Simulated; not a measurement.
# Ni_B (0) in a 54-atom cell of BP (F-43m), part 2 of 2

Aim: the structure, spin and electronic states of Ni_B in BP (F-43m) with charge 0. The model is a cell of 54 host atoms with 1 B taken out and 1 Ni put in.

Plane-wave PAW DFT, r2SCAN; relaxation and single points of a defect supercell.

So far: The starting structure; Relaxation, r2SCAN.

**2. Relaxation, r2SCAN (continued)**

Level of this step: plane-wave PAW DFT, r2SCAN; relaxation of all atoms of a defect supercell; PAW set soft_1.

Relaxation path:

| step | energy less that of the first step (eV) | largest force component (eV/Å) |
| --- | --- | --- |
| 1 | 0.0000 | 3.8556 |
| 2 | -2.0286 | 1.1071 |
| 3 | -2.4562 | 0.0450 |
| 4 | -2.4562 | 0.0461 |
| 5 | -2.4568 | 0.0185 |

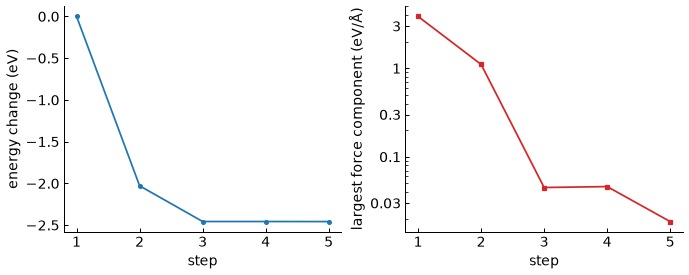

Energy and largest force along the relaxation.

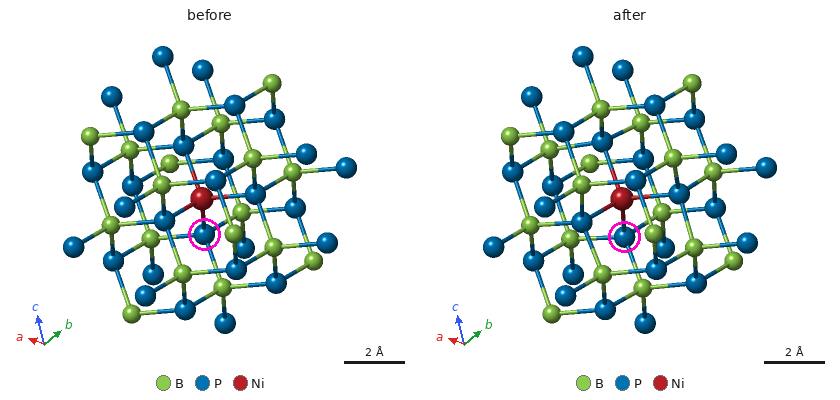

Before and after: the atoms that start within 5 Å of the centre. P22, which moves most, is ringed if it is among them.

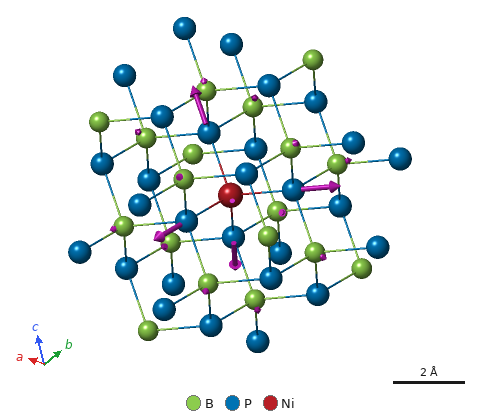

Displacements in the relaxation from the typed sites near the centre, exaggerated, the mean shift taken out; the longest in the cell stands for 0.15 Å.

The atoms that moved most (Å, from the sites as typed, ahead of the random displacement, the mean shift of all atoms taken out):

| atom | dx | dy | dz | length |
| --- | --- | --- | --- | --- |
| P22 | -0.086 | -0.085 | -0.086 | 0.148 |
| P28 | 0.081 | -0.080 | 0.081 | 0.139 |
| P24 | 0.081 | 0.081 | -0.080 | 0.139 |
| P40 | -0.079 | 0.080 | 0.080 | 0.138 |
| B41 | -0.016 | 0.001 | -0.016 | 0.023 |
| B29 | 0.001 | -0.016 | -0.016 | 0.023 |
| B45 | -0.016 | -0.016 | 0.001 | 0.023 |
| B51 | 0.001 | -0.015 | 0.016 | 0.022 |

The largest force component ends at 0.0185 eV/Å, within the tolerance of 0.02 eV/Å. The energy fell by 2.46 eV, counted from the randomly displaced start.

Neighbours of Ni47 at the end:

| atom | distance (Å) |
| --- | --- |
| P22 | 2.103 |
| P28 | 2.106 |
| P24 | 2.106 |
| P40 | 2.107 |
| B29 | 3.222 |
| B45 | 3.223 |
| B41 | 3.224 |
| B35 | 3.228 |
| B25 | 3.229 |
| B51 | 3.229 |
| B37 | 3.230 |
| B9 | 3.230 |
| B5 | 3.231 |
| B53 | 3.236 |
| B43 | 3.236 |
| B11 | 3.237 |

**3. Single point on the relaxed structure**

This run also reports how far each state near the gap is spread, and the spin density at the nuclei.

q0_M3.point/input.yaml reads:

```yaml
crystal:
  checkpoint: "../q0_M3.relax.run"
  host: checkpoint
basis:
  ecutwfc: 500
  xc_grid: 2
hamiltonian:
  xc: r2scan
  pseudopotentials: { kind: paw, paw: { folder: soft_1 } }
kpoints:
  mp_grid: { grid: [2, 2, 2], shift: [0.5, 0.5, 0.5] }
magnetization:
  spin_polarized: true
  initial_magnetization: 3
  spin_locking: { lock_magnetization: hard }
scf:
  occupations: { method: fixed }
  max_iter: 100
output:
  forces: true
  eigenvalues: true
  charged_corrections:
    epsilon: 9.31
    static_epsilon: 9.42
    defect_position: [0.666667, 0.333333, 0.666667]
  eigenstates: { localisation: true }
  populations: true
  efg: {}
checkpoint:
  read: "../q0_M3.relax.run"
  write: "../q0_M3.point.run"
  compress: false
  write_wavefunctions: false
  write_every: 100000
```

Launch:

```console
> dft run input.yaml --threads 4 --pin off --max-ram 7536MiB --backend cpu --events-out ev --progress --plain --runs-dir out
```

Numbers of over 12 decimals in the logs are rounded to 6 here.

Output:

```text
[...]
crystal.checkpoint: the structure is that of <dir>, a `relax` run, at its step 5: its result, under r2scan at a charge of 0 e; 54 atoms read, 1 with a starting moment; crystal.structure_sha256 for this input is
[...]
Crystal: 54 atoms, lattice volume = 630.129 Å³
Basis set: ecut = 500 eV, 16049 PW (Γ), exchange–correlation on 144×144×144 points (8 copies of the dense FFT grid, shifted against one another)
Bands: 171, of which v1, the nominal top of the filled ones, is band 116 counted from 1 (115 counted from 0)
Symmetry: 1 space group operations
[...]
k-points: 4 of 8 (time reversal used)
[...]
Stability of the state it starts from, as read at its close in the collinear treatment: not read, because the mixer in use, unlike msr1, does not test its closes by its own steps (another_mixer); its run was given moments
Starting moments: Σ|m| = 3 μB on 1 of 54 sites; this step starts from the density that it was given
[...]
SCF iter   1: F=—  HF=-30436.484581 eV  |F-HF|=—  |Δ(HF+E_count)|=         —  Δρ=1.14e-6 (↑1.11e-6 ↓1.14e-6)  dr2=2.25e-8  dr2_τ=1.46e-10  dr2_m=1.95e-11  M=3.000 μB ∫|m|=3.052 μB  β_m=1.20  ethr=3.08e-11  ⟨swp⟩=3.2  Hψ=3236  notcnv=0
[...]
SCF iter   2: F=-30436.484581 eV  HF=-30436.484581 eV  |F-HF|=6.68e-9  |Δ(HF+E_count)|=   5.34e-9  Δρ=8.69e-7 (↑8.43e-7 ↓8.69e-7)  dr2=1.29e-8  dr2_τ=8.44e-11  dr2_m=1.53e-11  M=3.000 μB ∫|m|=3.052 μB  ethr=9.74e-12  ⟨swp⟩=2.5  Hψ=2332  notcnv=0
SCF 1 converged in 2 iterations: F = -30436.484581 eV  dr2 = 1.29e-8
[...]
this state was not tested for a lower state beside it, because the mixer in use, unlike msr1, does not test its closes by its own steps (another_mixer; see scf.mixing.algorithm and scf.lower_state_search)
SCF converged after 2 iterations
Magnetization: 3.0000 μB (117.0000 up, 114.0000 down)
Absolute magnetization: 3.0530 μB (∫|ρ↑−ρ↓|, with the PAW one-centre terms)
[...]
Per-site moments (μB) at R_I (Å): [(0.000895102, 0.809410), (0.024081, 0.801716), (0.000756409, 0.809379), [... 51 left out ...]
Free energy (F): -30436.484581 eV
[...]
Internal energy: -30436.484581 eV  (E = F + TS)
E sigma→0 (E₀):  -30436.484581 eV
Fermi energy:    9.834129 (↑ 9.968710, ↓ 8.905574) eV
[...]
--- Forces (eV/Å), atoms counted from 1 ---
  atom   1  B     -0.00060108    -0.00158467    -0.00113201
  atom   2  P     -0.00012379     0.00184057    -0.00186136
  [... 2 atoms left out ...]
  atom   5  B      0.00058659     0.00251703     0.00315470
  [... 3 atoms left out ...]
  atom   9  B     -0.00089487     0.00116815     0.00283506
  [... 1 atom left out ...]
  atom  11  B      0.00176346     0.00079045     0.00205431
  [... 10 atoms left out ...]
  atom  22  P      0.00585996    -0.00163459     0.00387503
  [... 1 atom left out ...]
  atom  24  P      0.00028393    -0.00261355     0.00514570
  [... 3 atoms left out ...]
  atom  28  P      0.00331756     0.00357535     0.00214387
  [... 8 atoms left out ...]
  atom  37  B      0.00512849     0.00273787    -0.00131498
  [... 2 atoms left out ...]
  atom  40  P      0.00503958    -0.00076270    -0.00042983
  atom  41  B      0.00081837     0.00007877    -0.00019043
  [... 5 atoms left out ...]
  atom  47  Ni    -0.01860879    -0.00152793    -0.00795649
  [... 7 atoms left out ...]
  max |Σ_I F_I| component: 3.05e-3 eV/Å
--- PAW observables at the nuclei: V_zz in 10²¹ V/m², potentials from the cell's mean, atoms counted from 1 ---
  [... 8 lines on atoms farther from the defect left out ...]
  atom   5  B  V_zz =    +0.081385   η = 0.6265   by run symmetry: allowed
            electrostatic potential = -326.108003 V   contact ρ = 485.109571 e/Å³   contact ρ_s (e/Å³): all electrons +0.048792, valence +0.063826
  [... 6 lines on atoms farther from the defect left out ...]
  atom   9  B  V_zz =    +0.081906   η = 0.6298   by run symmetry: allowed
[...]
atom  11  B  V_zz =    -0.020335   η = 0.1723   by run symmetry: allowed
[...]
atom  22  P  V_zz =    -2.015100   η = 0.0016   by run symmetry: allowed
[...]
atom  24  P  V_zz =    -2.395269   η = 0.1123   by run symmetry: allowed
[...]
atom  28  P  V_zz =    -2.398016   η = 0.1137   by run symmetry: allowed
[...]
atom  37  B  V_zz =    +0.081125   η = 0.6206   by run symmetry: allowed
[...]
atom  40  P  V_zz =    -2.397817   η = 0.1123   by run symmetry: allowed
[...]
atom  41  B  V_zz =    -0.035610   η = 0.7389   by run symmetry: allowed
[...]
atom  47  Ni V_zz =    +0.132805   η = 0.0259   by run symmetry: allowed
[...]
--- Band table (eV; the first three rows and the last of 8) ---
[...]
[... further k-points left out ...]
--- Löwdin populations: 54 sites ---
  site symbol       q [e]    m [muB]
     0      B      3.6345     0.0014
     1      P      4.2773     0.0467
  [... 2 atoms left out ...]
     4      B      3.6467     0.0233
  [... 3 atoms left out ...]
     8      B      3.6467     0.0233
  [... 1 atom left out ...]
    10      B      3.6460     0.0268
  [... 10 atoms left out ...]
    21      P      4.5571     0.3277
  [... 1 atom left out ...]
    23      P      4.5630     0.3240
  [... 3 atoms left out ...]
    27      P      4.5630     0.3240
  [... 8 atoms left out ...]
    36      B      3.6467     0.0233
  [... 2 atoms left out ...]
    39      P      4.5632     0.3238
    40      B      3.6461     0.0267
  [... 5 atoms left out ...]
    46     Ni     17.3915     0.8383
  [... 7 atoms left out ...]
  spilling = 0.008763 (of n_electrons = 231.000000)
```

The job ended after 67 s (4 threads of Arm Neoverse V1, shared host; peak memory 3.1 GiB; 4.3 min of CPU time).

From eigenstates.tsv, first k-point; energies on the run's zero. The participation number counts the atoms that a state is spread over, of 54; bands count from 0.

| spin | band | energy (eV) | occupation | participation | largest share on | share |
| --- | --- | --- | --- | --- | --- | --- |
| down | 108 | 7.866 | 1.00 | 45.8 | B35 | 0.03 |
| down | 109 | 8.181 | 1.00 | 43.4 | Ni47 | 0.06 |
| down | 110 | 8.181 | 1.00 | 43.5 | Ni47 | 0.06 |
| down | 111 | 8.252 | 1.00 | 46.2 | Ni47 | 0.04 |
| down | 112 | 8.905 | 1.00 | 44.0 | Ni47 | 0.05 |
| down | 113 | 8.906 | 1.00 | 44.0 | Ni47 | 0.05 |
| down | 114 | 10.114 | 0.00 | 6.2 | Ni47 | 0.35 |
| down | 115 | 10.705 | 0.00 | 7.2 | Ni47 | 0.31 |
| down | 116 | 10.707 | 0.00 | 7.2 | Ni47 | 0.31 |
| down | 117 | 11.350 | 0.00 | 52.1 | P50 | 0.03 |
| down | 118 | 11.351 | 0.00 | 52.1 | P18 | 0.03 |
| up | 111 | 8.150 | 1.00 | 42.8 | P48 | 0.04 |
| up | 112 | 8.761 | 1.00 | 40.6 | Ni47 | 0.05 |
| up | 113 | 8.762 | 1.00 | 40.6 | Ni47 | 0.05 |
| up | 114 | 9.334 | 1.00 | 9.4 | Ni47 | 0.24 |
| up | 115 | 9.968 | 1.00 | 12.0 | Ni47 | 0.20 |
| up | 116 | 9.969 | 1.00 | 12.0 | Ni47 | 0.20 |
| up | 117 | 11.305 | 0.00 | 52.2 | P14 | 0.03 |
| up | 118 | 11.313 | 0.00 | 52.1 | P50 | 0.03 |
| up | 119 | 11.313 | 0.00 | 52.1 | P18 | 0.02 |
| up | 120 | 11.596 | 0.00 | 47.2 | P6 | 0.03 |
| up | 121 | 11.596 | 0.00 | 47.2 | P10 | 0.03 |

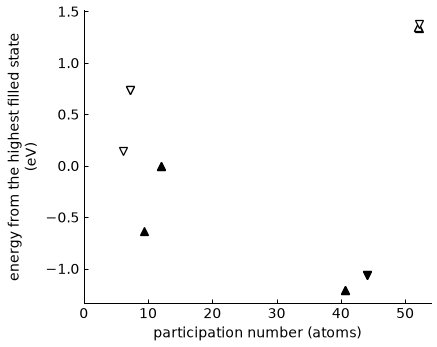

States next to the filling edge at the first k-point: energy against spread. Filled marks are occupied, open marks empty; triangles up and down are the spins.

Under r2SCAN at the first k-point of a 2×2×2 shifted mesh, the highest filled state is spin up, spread over 12 of 54 atoms, and the lowest empty one, 0.15 eV above it, is spin down, spread over 6 of 54 atoms.

Löwdin populations of the atoms near the centre, and their excess over far atoms of the same element, which can also hold differences between inequivalent host sites (the log counts sites from 0):

| atom | distance from the centre (Å) | electrons | excess |
| --- | --- | --- | --- |
| Ni47 | 0.01 | 17.392 | - |
| P40 | 2.10 | 4.563 | 0.275 |
| P24 | 2.10 | 4.563 | 0.274 |
| P28 | 2.11 | 4.563 | 0.274 |
| P22 | 2.11 | 4.557 | 0.268 |
| B5 | 3.23 | 3.647 | 0.012 |
| B9 | 3.23 | 3.647 | 0.012 |
| B11 | 3.23 | 3.646 | 0.012 |

The largest moments in the atoms' spheres: Ni47 0.90, P22 0.09, P28 0.09, P24 0.09, P40 0.09, P34 0.03 μB.

Contact couplings A = (2/3) μ0 ge μB gN μN ρs / (2S h), for each element's most abundant magnetic isotope:

| atom | isotope | distance from the centre (Å) | contact spin density (e/Å³) | A (MHz) |
| --- | --- | --- | --- | --- |
| P22 | 31P | 2.11 | 0.845 | 75.6 |
| P40 | 31P | 2.10 | 0.822 | 73.6 |
| P24 | 31P | 2.10 | 0.819 | 73.3 |
| P28 | 31P | 2.11 | 0.818 | 73.2 |
| P34 | 31P | 4.94 | 0.499 | 44.6 |
| P20 | 31P | 4.94 | 0.499 | 44.6 |
| P4 | 31P | 4.94 | 0.499 | 44.6 |
| P32 | 31P | 4.94 | 0.485 | 43.4 |
| P16 | 31P | 4.94 | 0.485 | 43.4 |
| P2 | 31P | 4.94 | 0.485 | 43.4 |

From the caveats of place-levels on the r2SCAN run of this state at a 2×2×2 shifted mesh, each cut to its opening words:

- charge 0 (3 μB): flagged: stability check not made

**4. What came out**

```json
{"charge": "0", "total moment": "3.00 μB, locked in the input", "energy over the lowest state of this charge, uncorrected": "0.20 eV", "energy gained in the first finished relaxation of this state as set up": "2.46 eV, from the randomly displaced start", "largest displacement from the ideal sites": "0.15 Å", "neighbours of Ni47": "P 2.10, P 2.11, P 2.11, P 2.11, B 3.22, B 3.22, B 3.22, B 3.23, B 3.23, B 3.23, B 3.23, B 3.23, B 3.23, B 3.24 Å", "move of Ni47 off its site": "0.01 Å", "highest filled state at the first k-point": "spin up, spread over 12 of 54 atoms", "lowest empty state at the first k-point": "0.15 eV above it, spin down, spread over 6 of 54 atoms", "largest contact hyperfine coupling": "76 MHz (31P, P22)"}
```

What this shows: At charge 0 the cell relaxes by 2.46 eV from its start (a figure that depends in part on that start) in its first finished relaxation; after the last one (r2SCAN) atoms stand up to 0.15 Å from the ideal sites; at the first k-point the highest filled state is spread over 12 of 54 atoms and the lowest empty one lies 0.15 eV above it. place-levels (r2SCAN) holds charge 0 at 1 μB (lowest) and 3 μB (0.20 eV over the lowest), and puts (+1/0) at 0.31 eV and (0/−1) at 0.93 eV above the valence top, with a gap of 1.41 eV. Another run of this charge, with another spin or start, lies 0.20 eV lower under r2SCAN at a 2×2×2 shifted mesh, so this is not the ground state. The energy fell by 2.457 eV from the randomly displaced start; against the sites as typed, P22 ends farthest off, by 0.15 Å, once the mean shift is taken out. Limits: r2SCAN makes the gap too small and tends to spread out bound carriers.

[Logs are printed without paths, hosts, clocks, repeated set-up lines and the standing remarks that a program may print on its own settings, such as how far it seeks lower states.]

[Hosts, paths, dates, database ids (printed as entryN), source tags and the programs' standing remarks are cut or masked in the printed files.]

[A defect's name tells the site on which it was built; relaxed atoms can leave that site.]

[For some hosts the program warned that the k-mesh of the response run may be too coarse for force constants and the static dielectric constant; such warnings are not shown here.]
